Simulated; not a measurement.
# Bands of Ti₂Pt₃ along high-symmetry lines

A single layer of Ti₂Pt₃ with a square cell, 6.0 Å from its lowest to its highest nuclei, with a = 3.192 Å in the plane. These bands were taken from an r²SCAN calculation with spin–orbit coupling by the program (a plane-wave cutoff of 500 eV and 12 × 12 × 1 k-points). Zero is the Fermi level.

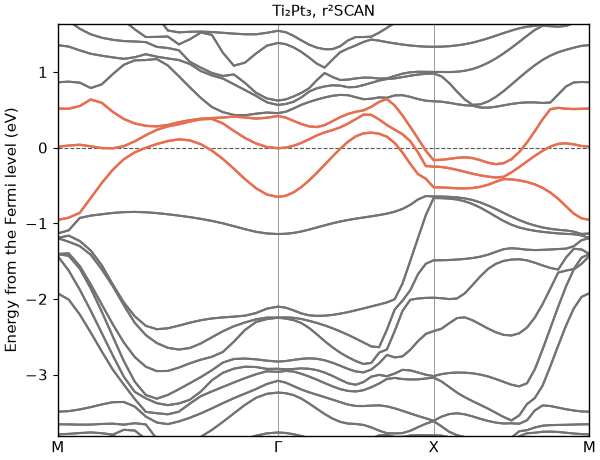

There is no gap: three bands pass through the Fermi level on the path, each holding both spins. The lowest of them runs from −0.95 eV at M to 0.20 eV between X and Γ (about 40 % of the way from X). Another, higher up, runs from −0.40 eV between X and M (about 40 % of the way from X) to 0.44 eV between X and Γ (about 45 % of the way from X).

Measured cost: 7.5 min on 2 threads of Arm Neoverse V2, shared host (SCF and bands, r2SCAN, spin-orbit, Ti2Pt3, 5 atoms, k-mesh 12×12×1, cutoff 500 eV).
